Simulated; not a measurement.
# Ir (charge −6): single-point calculation

System: Ir (I4/mmm, 1 atom in the cell, total charge −6).
Method: DFT, r2SCAN, plane waves, PAW, no spin polarisation.

The structure derives from an entry of the Crystallography Open Database. Some settings of this run were made unusual or wrong on purpose. Figures and captions count atoms from 1; the log counts them from 0 in places.

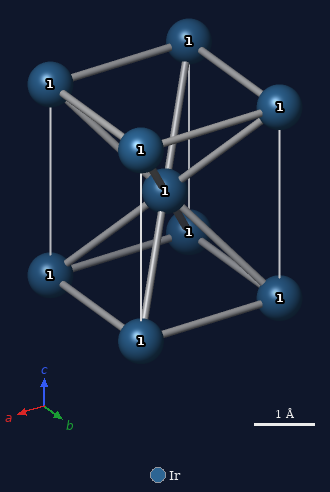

**Figure 1.** The structure as given in the input (ball-and-stick view of the cell 2 times as large as that of the calculation, set on its symmetry axes, seen at an oblique angle; atoms are numbered from 1 in the order of the input). Near neighbours in the crystal (not all of them lie inside the picture): Ir has 12 Ir at 2.68 to 2.78 Å.

**Input file**
```yaml
crystal:
  lattice:
    - [0.0, 1.9676925, 1.823715]
    - [1.9676925, 0.0, 1.823715]
    - [1.9676925, 1.9676925, 0.0]
  atoms:
    - { symbol: Ir, position: [0.0, 0.0, 0.0] }
basis:
  ecutwfc: 500
kpoints:
  mp_grid: { grid: [22, 22, 22] }
hamiltonian:
  xc: r2scan
scf:
  occupations: { method: gaussian, width: 0.15 }
  max_iter: 75
output:
  forces: true
  eigenvalues: true
  stress: true
total_charge: -6
```

Machine: 1 thread of AMD EPYC (Zen 3), 32 GiB of memory available, shared host.

Launch command:
```bash
dft run input.yaml --threads 1 --pin off --max-ram 2560MiB --backend cpu --events-out ev --progress --plain --runs-dir out
```

**The program's output**
```
Engine: dft, x86_64-unknown-linux-gnu
Pseudopotentials: kind: paw
Pseudopotential: Ir, paw, valence charge 17, recommended cutoff 500 eV (meta_gga), Ir.paw
Functional definition: r2SCAN
  parameter k0 = 0.174
  parameter k1 = 0.065
  parameter a1 = 4.9479
  exchange = r2scan_x(k0 = k0, k1 = k1, a1 = a1)
  correlation = r2scan_c
Crystal: 1 atoms, lattice volume = 14.122 Å³
Basis set: ecut = 500 eV, 363 PW (Γ), exchange–correlation on 80×80×96 points (64 copies of the dense FFT grid, shifted against one another)
Bands: 16, of which v1, the nominal top of the filled ones, is band 12 counted from 1 (11 counted from 0)
Symmetry: 16 space group operations
Space group: I4/mmm (ITA 139), of the structure as read, at distance tolerance 2.4e-5 Å
k-points: 834 of 10648
Non-local potential: Ir, projectors of the file, l = 0: 3, l = 1: 2, l = 2: 2, l = 3: 1
PAW form: soft (Blöchl's): semilocal exchange-correlation on the pseudo side does not see the compensation charge
PAW frozen core: Ir, regenerated for the run's functional (the file was generated under x = pbe(κ = 0.804, μ = 0.2195149727645171), c = pbe(β = 0.06672455060314922))
PAW one-centre angular grid: Ir, 590 points (default); XC on 160 Gauss nodes
Initial density: superposition of atomic densities (neutral atoms scaled as one to the charged cell's electrons: chi_scale 0, normalization atom), corrected by the library's trained network
Initial wavefunctions: pseudopotential atomic-orbital guess
Functional: x = r2scan, c = r2scan; τ floored in thin density (d = 2e-4 eV/Å³)
SCF iter   1: F=—  HF=-11818.570135 eV  |F-HF|=—  |Δ(HF+E_count)|=         —  Δρ=1.11e0  dr2=1.63e2  dr2_τ=6.56e0  ethr=1.77e-3  ⟨swp⟩=5.0  Hψ=57748  notcnv=0
preconditioner: auto → none  [metal: Δε(μ)=0.005 eV  Ē_g=20.083 eV  σ=0.150 eV  W_gap=0.02  n_scr=8 (ndim 8)  ℏωp=38.3 eV  f_vac=0.000  D(μ)=0.66/eV (n_scr^D=8)  sad-step TF]
SCF iter   2: F=—  HF=-11763.341804 eV  |F-HF|=—  |Δ(HF+E_count)|=    5.52e1  Δρ=4.94e-1  dr2=3.31e1  dr2_τ=2.24e0  ethr=1.77e-3  ⟨swp⟩=4.0  Hψ=46833  notcnv=0  defer=295
SCF iter   3: F=—  HF=-11755.642294 eV  |F-HF|=—  |Δ(HF+E_count)|=    7.70e0  Δρ=5.69e-2  dr2=2.23e-1  dr2_τ=1.51e-1  ethr=1.77e-3  ⟨swp⟩=4.4  Hψ=46224  notcnv=0  defer=258
SCF iter   4: F=—  HF=-11755.907306 eV  |F-HF|=—  |Δ(HF+E_count)|=   2.65e-1  Δρ=1.97e-2  dr2=2.02e-2  dr2_τ=2.83e-2  ethr=9.69e-4  ⟨swp⟩=2.1  Hψ=31768  notcnv=0  defer=336
SCF iter   5: F=—  HF=-11755.902592 eV  |F-HF|=—  |Δ(HF+E_count)|=   4.71e-3  Δρ=6.26e-3  dr2=1.89e-3  dr2_τ=8.11e-4  ethr=8.76e-5  ⟨swp⟩=1.8  Hψ=22726  notcnv=0  defer=332
SCF iter   6: F=—  HF=-11755.902332 eV  |F-HF|=—  |Δ(HF+E_count)|=   2.59e-4  Δρ=7.82e-4  dr2=2.79e-5  dr2_τ=7.12e-6  ethr=8.23e-6  ⟨swp⟩=2.6  Hψ=22547  notcnv=0  defer=332
SCF iter   7: F=—  HF=-11755.902332 eV  |F-HF|=—  |Δ(HF+E_count)|=   4.64e-7  Δρ=3.16e-5  dr2=5.61e-8  dr2_τ=1.65e-8  ethr=4.35e-10  ⟨swp⟩=6.2  Hψ=85963  notcnv=0
SCF iter   8: F=-11755.902332 eV  HF=-11755.902332 eV  |F-HF|=2.82e-10  |Δ(HF+E_count)|=   1.20e-9  Δρ=2.69e-6  dr2=5.57e-10  dr2_τ=4.81e-10  ethr=2.44e-10  ⟨swp⟩=2.0  Hψ=43971  notcnv=0
SCF 1 converged in 8 iterations: F = -11755.902332 eV  dr2 = 5.57e-10
  greatest PAW one-centre occupation: 1.046 electrons in one spin orbital (limit 2), on the Ir atom at site 0 (counted from 0), in its partial waves of l = 1
SCF converged after 8 iterations
Free energy (F): -11755.902332 eV
Harris-Foulkes:  -11755.902332 eV  (|F-HF|=2.82e-10)
Internal energy: -11755.894143 eV  (E = F + TS)
E sigma→0 (E₀):  -11755.898238 eV
Entropy (-TS):   -0.008188 eV (-8.188 meV/atom)
Fermi energy:    38.349463 eV
--- Per-component energies (eV) ---
  E_band       = 106.552842
  E_kinetic    = 846.109463
  E_local      = -1074.667967  (includes V_loc(G=0)·N_el)
  E_nonlocal   = 122.027428
  E_hartree    = 465.082808
  E_xc         = -343.458051
  E_vxc        = -463.906235  (∫ρ·V_xc dr)
  E_paw        = -9284.470647  (= ΣΔE_a)
  E_vpaw       = -283.430661  (= ΣTr[D̂ρ^β])
  E_aug_tail   = -0.000025  (compensation charges beyond the density's cutoff)
  E_vtau       = 30.255296  (kinetic-family band-sum trace: ∫τ·v_τ [+ j·A + Jᵃ·Aᵃ] dr)
  E_ewald      = -2486.200258
  E_core_change = -0.316894  (= ΣΔE_core)
  E_smearing   = -0.008188  (= −TS)
  E_closure    = 0.000000  (closes the sum)
  E_deformation_potential = -197.090573  (in the stress; not in F)
  Σ components = -11755.902332   (vs F -11755.902332, Δ=0.00e0)
--- Forces (eV/Å), atoms counted from 1 ---
  atom   1  Ir    -0.00000000     0.00000000     0.00000000
  max |Σ_I F_I| component: 3.74e-31 eV/Å
--- Stress (GPa, compression-positive) ---
      310.624556      -0.000000       0.000000
       -0.000000     310.624556       0.000000
        0.000000       0.000000     286.598933
  P = ⅓ Tr σ = 302.6160 GPa (3026.160 kbar)
--- Band table (eV; the first three rows and the last of 834) ---
  k-point 0: bands = ["-65.6326", "-21.8762", "-21.8756", "-21.8756", "10.3783", "21.0358", "21.0358", "22.0489", "24.0994", "25.5655", "35.9973", "40.8427", "40.8427", "43.8579", "46.4844", "57.3527"]
  k-point 1: bands = ["-65.6304", "-21.9021", "-21.8802", "-21.8779", "10.4823", "21.0013", "21.0816", "22.0366", "24.0657", "25.5030", "36.2132", "40.6542", "41.0313", "43.5473", "47.3193", "56.5060"]
  k-point 2: bands = ["-65.6240", "-21.9784", "-21.8935", "-21.8837", "10.7881", "20.8622", "21.2013", "22.0513", "23.9922", "25.3384", "36.8124", "39.9656", "41.5832", "43.5758", "48.9219", "54.6476"]
  k-point 833: bands = ["-65.4685", "-23.0028", "-22.4092", "-22.4092", "15.1601", "16.4167", "25.4706", "27.6076", "28.4661", "28.4661", "33.5463", "33.5463", "37.1055", "44.6822", "50.2766", "51.2118"]
```

**What the run reported**

- outcome: converged
- space group (tolerance 0.01 Å): I4/mmm (139)
- electrons treated: 23
- free energy: −11755.9023 eV
- Fermi energy: 38.349 eV
- gap on the k-point mesh: none (metallic)
- pressure: 302.62 GPa
- largest force (length of the vector): under 0.001 eV/Å
- wall time: 26 s
- peak memory: 0.57 GiB

This input holds a deliberate fault: a charge that the system can't hold (`total_charge`). The cell cannot bind or give up so many electrons; the background charge dominates. The program still converged, but the numbers can't be taken as results for the intended system.
